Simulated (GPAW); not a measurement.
# Cost against accuracy in the optics of BeSe

Settings are changed, step by step, from a base run on BeSe. The cell comes from an older database entry, whose edges can differ from later determinations, mostly by under a per cent.

Main program and level: GPAW 26.7.0; DFT, PBE, plane-wave PAW (GPAW data sets), scalar-relativistic, RPA, optical limit.

The database entry behind the starting cell differs from later determinations by our own check (about 1.3 % short), so it need not match the best structure at ambient conditions.

## (1) Set-up

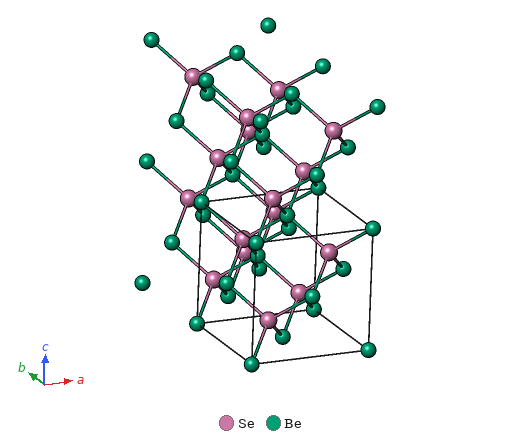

The starting structure, seen slightly off an axis (selenium pink, beryllium teal). 1×2×2 cells are drawn. This picture shows the conventional cell, with its axes. Bonds to atoms that aren't drawn are left out. Some periodic images of atoms are drawn too.

As a file:

```cif
data_structure
_symmetry_space_group_name_H-M 'P 1'
_symmetry_Int_Tables_number 1
_cell_length_a 3.5850
_cell_length_b 3.5850
_cell_length_c 3.5850
_cell_angle_alpha 60.000
_cell_angle_beta 60.000
_cell_angle_gamma 60.000
_cell_volume 32.58
loop_
_atom_site_label
_atom_site_type_symbol
_atom_site_fract_x
_atom_site_fract_y
_atom_site_fract_z
_atom_site_occupancy
Se1 Se 0.75000 0.75000 0.75000 1
Be2 Be 0.00000 0.00000 0.00000 1
```

## (2) Ground state

The self-consistent density comes first; it also tells whether there is a gap, which decides the occupations and the need for a Drude term.

This step: DFT, PBE, plane-wave PAW (GPAW data sets), scalar-relativistic, ground state (GPAW 26.7.0).

gs.py

```python
from ase import Atoms
from ase.dft.bandgap import bandgap
from gpaw import GPAW, PW, FermiDirac

atoms = Atoms(['Se', 'Be'],
              cell=[[0.00000000, 2.53500000, 2.53500000],
                    [2.53500000, 0.00000000, 2.53500000],
                    [2.53500000, 2.53500000, 0.00000000]],
              scaled_positions=[[0.75000000, 0.75000000, 0.75000000],
                                [0.00000000, 0.00000000, 0.00000000]],
              pbc=[True, True, True])
atoms.calc = GPAW(mode=PW(400), xc='PBE', kpts={'size': (8, 8, 8), 'gamma': True},
                  occupations=FermiDirac(0.05), maxiter=150, txt='gs.txt')
print('energy (eV)', atoms.get_potential_energy())
print('Fermi level (eV)', atoms.calc.get_fermi_level())
print('valence electrons', atoms.calc.get_number_of_electrons())
print('gap (eV)', bandgap(atoms.calc, output=None)[0])
print('direct gap (eV)', bandgap(atoms.calc, direct=True, output=None)[0])
atoms.calc.write('gs.gpw')
```

On the command line:

```bash
$ OMP_NUM_THREADS=1 python gs.py
```

Numbers of over 12 decimals in the logs are rounded to 6 here.

The log of the run:

```text
__  _  _
 | _ |_)|_||  |
 |__||  | ||/\| - 26.7.0

Versions:
  Python: 3.12.14
  ASE:    3.29.0
  Numpy:  2.5.5
  Scipy:  1.18.1
  Libxc:  7.0.0

Input parameters:
  mode=PW(ecut=400.0),
  kpts=MonkhorstPack(size=(8, 8, 8), gamma=True),
  maxiter=150,
  occupations=Occupations(name='fermi-dirac', width=0.05, fixmagmom=False),
  xc=XC(name='PBE')

Diagonalizing LCAO Hamiltonian
Converting LCAO to pw mode

[...]
|          6 |        10.407 |     0.000 |
|          7 |        10.407 |     0.000 |

Gap: 2.528 eV
Transition (v -> c):
  (s=0, k=0, n=3, [0.00, 0.00, 0.00]) -> (s=0, k=24, n=4, [0.50, 0.50, 0.00])
Direct/indirect transitions are different
Direct gap: 4.705 eV
Transition at: (s=0, k=0, n=3, [0.00, 0.00, 0.00])

--- standard output ---
energy (eV) -8.735989
Fermi level (eV) 6.701969
valence electrons 8.0
gap (eV) 2.528309
direct gap (eV) 4.704882
[key lines of the parts left out:]
Converged in 8 steps
Free energy:      -8.735989
dipole moment: (-1.226169, -1.226169, -1.226169)  # |e|*Ang
```

The job ended after 9 s (1 thread of Intel Xeon Platinum 8488C (Sapphire Rapids), shared host; peak memory 0.12 GiB).

Numbers from this step:

| Item | Value |
| --- | --- |
| energy | -8.736 eV |
| Fermi energy | 6.702 eV |
| gap on the k-mesh | 2.528 eV |
| direct gap on the mesh | 4.705 eV |
| electrons | 8 |

There is a gap, 2.53 eV on this mesh (points off the mesh can give less), so no carriers' term is needed.

## (3) Bands for the response

At the fixed density, many empty bands are solved on the mesh of the response, since the spectrum sums over them.

This step: DFT, PBE, plane-wave PAW (GPAW data sets), scalar-relativistic, bands at fixed density (GPAW 26.7.0).

nscf.py

```python
from ase.dft.bandgap import bandgap
from gpaw import GPAW, FermiDirac

calc = GPAW('gs.gpw').fixed_density(kpts={'size': (16, 16, 16), 'gamma': True}, nbands=28, convergence={'bands': 22},
                                    occupations=FermiDirac(0.001), txt='nscf.txt')
print('gap (eV)', bandgap(calc, output=None)[0])
print('direct gap (eV)', bandgap(calc, direct=True, output=None)[0])
print('top band over the Fermi level (eV)', min(calc.get_eigenvalues(kpt=k)[21] for k in range(len(calc.get_ibz_k_points()))) - calc.get_fermi_level())
calc.write('full.gpw', mode='all')
```

On the command line:

```bash
$ OMP_NUM_THREADS=1 python nscf.py
```

The log of the run:

```text
Diagonalizing LCAO Hamiltonian
Converting LCAO to pw mode
convergence criteria:
- Maximum integral of absolute [eigenst]ate change: 4e-08 eV^2 / valence electron
maximum number of iterations: 150

SCF iterations
|iter     |      energy | eigst |  dens |
|iter:   1||             | +3.22 |       |
|iter:   2||             | +1.55 |       |
|iter:   3||             | -0.67 |       |
|iter:   4||             | -2.21 |       |
|iter:   5||             | -3.87 |       |
|iter:   6||             | -5.14 |       |
|iter:   7||             | -6.59 |       |
|iter:   8||             | -7.41c|       |
SCF steps: 8
  __  _  _
 | _ |_)|_||  |
 |__||  | ||/\| - 26.7.0

Versions:
  Python: 3.12.14
  ASE:    3.29.0
  Numpy:  2.5.5
  Scipy:  1.18.1
  Libxc:  7.0.0

Input parameters:
  mode=PW(ecut=400.0),
  convergence={'bands': 22},
  gpts=array([18, 18, 18]),
  kpts=MonkhorstPack(size=(16, 16, 16), gamma=True),
  maxiter=150,
  nbands=28,
  occupations=Occupations(name='fermi-dirac', width=0.001, fixmagmom=False),
  parallel={},
  xc=XC(name='PBE')

--- standard output ---
gap (eV) 2.528309
direct gap (eV) 4.704882
top band over the Fermi level (eV) 27.263437
```

Run time: 64 s. Hardware: 1 thread; peak memory 0.18 GiB.

## (4) Dielectric function, RPA

Transitions between filled and empty bands, summed over the zone, give the optical response, so mesh, band count and broadening shape it.

The induced potential is part of this response.

This step: DFT, PBE, plane-wave PAW (GPAW data sets), scalar-relativistic, RPA, optical limit (GPAW 26.7.0).

df.py

```python
from gpaw.response.df import DielectricFunction

df = DielectricFunction('full.gpw', frequencies={'type': 'nonlinear', 'domega0': 0.03, 'omega2': 8},
                        ecut=50,
                        eta=0.05,
                        nbands=22,
                        txt='df.txt')
for direction in ['x']:
    df.get_dielectric_function(xc='RPA', direction=direction, filename=f'df_{direction}.csv')
```

On the command line:

```bash
$ OMP_NUM_THREADS=1 python df.py
```

The log of the run:

```text
Using integrator: PointIntegrator
NonLinearFrequencyDescriptor(from 0.000 to 49.084 eV, 463 points)
Nonperiodic BCs:  [False False False]
Using integrator: PointIntegrator
NonLinearFrequencyDescriptor(from 0.000 to 49.084 eV, 463 points)
Nonperiodic BCs:  [False False False]

Calculating chi0 body with:
    Ground state adapter containing:
    Number of spins: 1
    Number of kpoints: 4096
    Number of irreducible kpoints: 145
    Number of completely occupied states: 4
    Number of partially occupied states: 4

    Linear response parametrization:
    q_c: [0.0, 0.0, 0.0]
[...]
Calculating chi0 optical extensions with:
    Ground state adapter containing:
    Number of spins: 1
    Number of kpoints: 4096
    Number of irreducible kpoints: 145
    Number of completely occupied states: 4
    Number of partially occupied states: 4

    Linear response parametrization:
    Number of frequency points: 463
    Planewave cutoff: 50.0
    Number of bands: 22
    Number of planewaves: 27
    Broadening (eta): 0.05
Integrating chi0 head and wings.

Symmetries of q_c:
    Direct symmetries (Uq -> q): 24
    Indirect symmetries (TUq -> q): 24
In total 48 allowed symmetries.

145 groups of equivalent kpoints. 96.4599609375% reduction.

Integral kind: spectral function wings
```

Wall time 12 s (1 thread); peak memory 0.19 GiB.

Numbers from this step:

```
electronic dielectric constant ε∞, mean over x, y and z (by symmetry where fewer were run) : 5.662
```

The Im ε, E ∥ x has structure finer than the step of the table below, so its rows give means over 1 eV, whole bins alone (the curve runs from 0 to 19.9 eV). Peaks (eV: height): 6.3: 21.4, 6.7: 18.4, 7.8: 10.8.

Sum at mesh points, not converged in k; values under the direct gap are tails of Lorentzian lines. Table of Im ε, E ∥ x by photon energy; means over each step:

```tsv
photon energy (eV)	Im ε, E ∥ x
1	0.0105
2	0.0248
3	0.0518
4	0.141
5	3.32
6	14.2
7	11.4
8	8.00
9	4.28
10	3.17
11	2.03
12	1.72
13	1.36
14	1.01
15	0.772
16	0.674
17	0.524
18	0.485
19	0.432
```

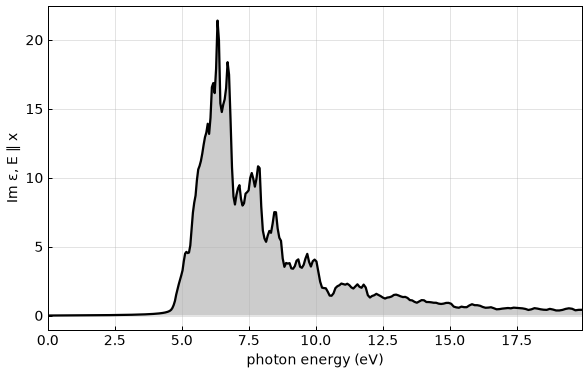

Im ε, E ∥ x, plotted against photon energy.

## (5) Long-range kernel, α = 0.35 with scissors of 1 eV

The long-range kernel −α/q² adds an attraction of electron and hole with one typed parameter; it suits continuum excitons, not bound series.

This step: DFT, PBE, plane-wave PAW (GPAW data sets), scalar-relativistic, linear-response TDDFT with the long-range kernel, α = 0.35, optical limit (GPAW 26.7.0).

Edit df.py of step 4 so:

```diff
@@ -6,4 +6,5 @@
                         nbands=22,
+                        eshift=1,
                         txt='df.txt')
 for direction in ['x']:
-    df.get_dielectric_function(xc='RPA', direction=direction, filename=f'df_{direction}.csv')
+    df.get_dielectric_function(xc='LR0.35', direction=direction, filename=f'df_{direction}.csv')
```

On the command line:

```bash
$ OMP_NUM_THREADS=1 python df.py
```

The log of the run:

```text
Using integrator: PointIntegrator
NonLinearFrequencyDescriptor(from 0.000 to 49.084 eV, 463 points)
Nonperiodic BCs:  [False False False]
Using integrator: PointIntegrator
NonLinearFrequencyDescriptor(from 0.000 to 49.084 eV, 463 points)
Nonperiodic BCs:  [False False False]

Calculating chi0 body with:
    Ground state adapter containing:
    Number of spins: 1
    Number of kpoints: 4096
    Number of irreducible kpoints: 145
    Number of completely occupied states: 4
    Number of partially occupied states: 4

    Linear response parametrization:
    q_c: [0.0, 0.0, 0.0]
[...]
Calculating chi0 optical extensions with:
    Ground state adapter containing:
    Number of spins: 1
    Number of kpoints: 4096
    Number of irreducible kpoints: 145
    Number of completely occupied states: 4
    Number of partially occupied states: 4

    Linear response parametrization:
    Number of frequency points: 463
    Planewave cutoff: 50.0
    Number of bands: 22
    Number of planewaves: 27
    Broadening (eta): 0.05
Integrating chi0 head and wings.

Symmetries of q_c:
    Direct symmetries (Uq -> q): 24
    Indirect symmetries (TUq -> q): 24
In total 48 allowed symmetries.

145 groups of equivalent kpoints. 96.4599609375% reduction.

Integral kind: spectral function wings
```

Wall time 12 s (1 thread); peak memory 0.19 GiB.

Numbers from this step:

* electronic dielectric constant ε∞, mean over x, y and z (by symmetry where fewer were run): 5.659

The Im ε has structure finer than the step of the table below, so its rows give means over 1 eV, whole bins alone (the curve runs from 0 to 19.9 eV). Peaks (eV: height): base run 6.3: 21.4, 6.7: 18.4, 7.8: 10.8; long-range kernel, α = 0.35 with scissors of 1 eV 7.1: 22.7.

The runs together. Table of Im ε by photon energy; means over each step:

```tsv
photon energy (eV)	base run	long-range kernel, α = 0.35 with scissors of 1 eV
1	0.0105	0.00867
2	0.0248	0.0197
3	0.0518	0.0378
4	0.141	0.0771
5	3.32	0.234
6	14.2	7.71
7	11.4	19.8
8	8.00	9.18
9	4.28	6.35
10	3.17	3.41
11	2.03	2.63
12	1.72	1.80
13	1.36	1.51
14	1.01	1.23
15	0.772	0.925
16	0.674	0.714
17	0.524	0.632
18	0.485	0.498
19	0.432	0.463
```

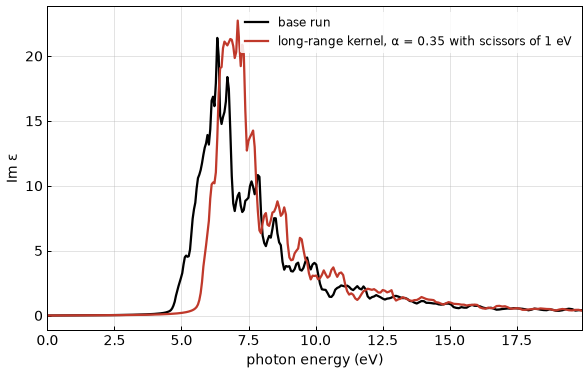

Im ε, plotted against photon energy.

ε∞ stays at 5.66, at about the same cost with the bands' step included (this step alone took 12 s, against 12 s). Kernel and scissors change together here, so their effects are mixed.

## (6) Another setting tried

In this try the input is made faulty on purpose, to show what that does.

This step: DFT, PBE, plane-wave PAW (GPAW data sets), scalar-relativistic, RPA, optical limit (GPAW 26.7.0).

df.py

```python
from gpaw.response.df import DielectricFunction

df = DielectricFunction('full.gpw', frequencies={'type': 'nonlinear', 'domega0': 0.03, 'omega2': 8},
                        ecut=50,
                        eta=0.05,
                        nbands=82,
                        txt='df.txt')
for direction in ['x']:
    df.get_dielectric_function(xc='RPA', direction=direction, filename=f'df_{direction}.csv')
```

On the command line:

```bash
$ OMP_NUM_THREADS=1 python df.py
```

The log of the run:

```text

--- standard output ---
[traceback left out]
AssertionError: (82, 28)
```

It took 3.9 s on 1 thread; peak memory 0.12 GiB.

The run ended with an error.

The fault put into the input: more bands than the ground-state file holds.

The base run's input doesn't have this fault.

## (7) Scissors of 2 eV

The gap is opened by hand; the transitions move up and the static response falls.

Edit df.py of step 6 so:

```diff
@@ -5,3 +5,4 @@
                         eta=0.05,
-                        nbands=82,
+                        nbands=22,
+                        eshift=2,
                         txt='df.txt')
```

On the command line:

```bash
$ OMP_NUM_THREADS=1 python df.py
```

The log of the run:

```text
Using integrator: PointIntegrator
NonLinearFrequencyDescriptor(from 0.000 to 49.084 eV, 463 points)
Nonperiodic BCs:  [False False False]
Using integrator: PointIntegrator
NonLinearFrequencyDescriptor(from 0.000 to 49.084 eV, 463 points)
Nonperiodic BCs:  [False False False]

Calculating chi0 body with:
    Ground state adapter containing:
    Number of spins: 1
    Number of kpoints: 4096
    Number of irreducible kpoints: 145
    Number of completely occupied states: 4
    Number of partially occupied states: 4

    Linear response parametrization:
    q_c: [0.0, 0.0, 0.0]
[...]
Calculating chi0 optical extensions with:
    Ground state adapter containing:
    Number of spins: 1
    Number of kpoints: 4096
    Number of irreducible kpoints: 145
    Number of completely occupied states: 4
    Number of partially occupied states: 4

    Linear response parametrization:
    Number of frequency points: 463
    Planewave cutoff: 50.0
    Number of bands: 22
    Number of planewaves: 27
    Broadening (eta): 0.05
Integrating chi0 head and wings.

Symmetries of q_c:
    Direct symmetries (Uq -> q): 24
    Indirect symmetries (TUq -> q): 24
In total 48 allowed symmetries.

145 groups of equivalent kpoints. 96.4599609375% reduction.

Integral kind: spectral function wings
```

Elapsed: 16 s, on 1 thread; peak memory 0.19 GiB.

Numbers from this step:

```
electronic dielectric constant ε∞, mean over x, y and z (by symmetry where fewer were run) : 4.685
```

The Im ε has structure finer than the step of the table below, so its rows give means over 2 eV, whole bins alone (the curve runs from 0 to 19.9 eV). Peaks (eV: height): base run 6.3: 21.4, 6.7: 18.4, 7.8: 10.8; scissors of 2 eV 8.3: 21.1, 8.7: 18.3, 9.9: 11.1.

The runs together. Im ε against photon energy; means over each step:

```tsv
photon energy (eV)	base run	scissors of 2 eV
2	0.0262	0.0103
4	0.422	0.0316
6	11.9	0.428
8	7.41	12.0
10	2.98	7.49
12	1.74	3.04
14	1.07	1.78
16	0.629	1.09
18	0.484	0.648
```

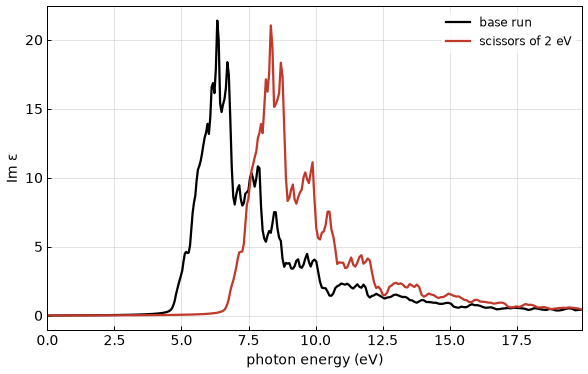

Im ε, plotted against photon energy.

ε∞ goes from 5.66 to 4.69, at about the same cost with the bands' step included (this step alone took 16 s, against 12 s).

## (8) Fewer bands

Transitions reach only as high as the empty bands summed, and the bands left out also lower the static response.

Edit df.py of step 7 so:

```diff
@@ -5,4 +5,3 @@
                         eta=0.05,
-                        nbands=22,
-                        eshift=2,
+                        nbands=10,
                         txt='df.txt')
```

On the command line:

```bash
$ OMP_NUM_THREADS=1 python df.py
```

The log of the run:

```text
Using integrator: PointIntegrator
NonLinearFrequencyDescriptor(from 0.000 to 29.873 eV, 392 points)
Nonperiodic BCs:  [False False False]
Using integrator: PointIntegrator
NonLinearFrequencyDescriptor(from 0.000 to 29.873 eV, 392 points)
Nonperiodic BCs:  [False False False]

Calculating chi0 body with:
    Ground state adapter containing:
    Number of spins: 1
    Number of kpoints: 4096
    Number of irreducible kpoints: 145
    Number of completely occupied states: 4
    Number of partially occupied states: 4

    Linear response parametrization:
    q_c: [0.0, 0.0, 0.0]
[...]
Calculating chi0 optical extensions with:
    Ground state adapter containing:
    Number of spins: 1
    Number of kpoints: 4096
    Number of irreducible kpoints: 145
    Number of completely occupied states: 4
    Number of partially occupied states: 4

    Linear response parametrization:
    Number of frequency points: 392
    Planewave cutoff: 50.0
    Number of bands: 10
    Number of planewaves: 27
    Broadening (eta): 0.05
Integrating chi0 head and wings.

Symmetries of q_c:
    Direct symmetries (Uq -> q): 24
    Indirect symmetries (TUq -> q): 24
In total 48 allowed symmetries.

145 groups of equivalent kpoints. 96.4599609375% reduction.

Integral kind: spectral function wings
```

Elapsed: 14 s, on 1 thread; peak memory 0.19 GiB.

Numbers from this step:

| Property | Result |
| --- | --- |
| electronic dielectric constant ε∞, mean over x, y and z (by symmetry where fewer were run) | 5.620 |

The runs together. Im ε against photon energy; read off at these points:

```tsv
photon energy (eV)	base run	fewer bands
0.0	0	0
1.0	0.0103	0.0102
2.0	0.0243	0.0240
3.0	0.0501	0.0495
4.0	0.125	0.124
5.0	3.05	3.01
6.0	13.5	13.2
6.3	19.1	18.6
6.7	18.0	17.8
7.0	8.24	8.10
7.8	10.1	10.0
8.0	6.93	7.06
8.5	7.49	7.58
9.0	3.79	3.91
10.0	3.97	4.23
11.0	2.30	2.44
12.0	1.35	1.55
13.0	1.52	-
14.0	1.11	-
15.0	0.890	-
16.0	0.749	-
17.0	0.508	-
18.0	0.430	-
19.0	0.367	-
```

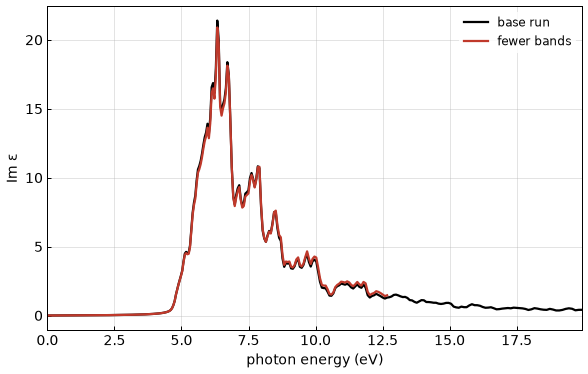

Im ε against photon energy.

ε∞ goes from 5.66 to 5.62, at about the same cost with the bands' step included (this step alone took 14 s, against 12 s).

The most distinct maxima of the Im ε (base run) lie at 6.33, 6.71 and 7.85 eV, the highest at 6.33 eV. 

## (9) The ladder

Missteps, static runs and runs along another axis are left out of this table.

Times include the step that made the bands; memory is that of the last step alone.

Times are for 1 thread of Intel Xeon Platinum 8488C (Sapphire Rapids), shared host. Results by setting:

```tsv
no.	run	electronic dielectric constant ε∞, mean over x, y and z (by symmetry where fewer were run)	time	memory (GiB)
1	dielectric function, RPA	5.662	77 s	0.19
2	long-range kernel, α = 0.35 with scissors of 1 eV	5.659	76 s	0.19
3	scissors of 2 eV	4.685	80 s	0.19
4	fewer bands	5.620	78 s	0.19
```

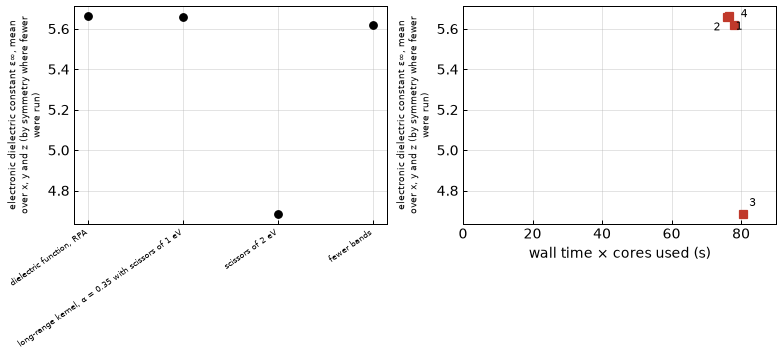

The series as plots; the last panel sets the first result against cost, with the runs numbered as in the table.

## (10) Outcome

* electronic dielectric constant ε∞, mean over x, y and z (by symmetry where fewer were run) (RPA): 5.66

ε∞, missteps apart, moves most in “scissors of 2 eV” (-17 %). It changes by under 1 % in “fewer bands” and “long-range kernel, α = 0.35 with scissors of 1 eV”. On the mesh the gap is 2.53 eV and the least direct gap 4.70 eV, so on this mesh the band edges lie at different points. Across the runs of step 9 the electronic dielectric constant ε∞, mean over x, y and z (by symmetry where fewer were run) runs from 4.69 (scissors of 2 eV) to 5.66 (dielectric function, RPA). In the base spectrum excitons and phonon-assisted transitions are missing; PBE gaps are as a rule too small, which pulls the onset down and ε∞ up. Long-range and bootstrap kernels model the attraction of electron and hole only roughly. In the base run the sum runs over mesh points 0.13 Å⁻¹ apart with no interpolation, so peaks are partly noise of the mesh and static values carry its error. Besides steps told in other documents, this task had 1 run with a known fault of program or setting; those not told in a step above aren't shown.

[Machine, clock and banner lines and Python warnings are left out of the logs.]

[Logs are printed without paths, hosts, clocks, repeated set-up lines and the standing remarks that a program may print on its own settings, such as how far it seeks lower states.]

[Hosts, paths, dates, database ids (printed as entryN), source tags and the programs' standing remarks are cut or masked in the printed files.]
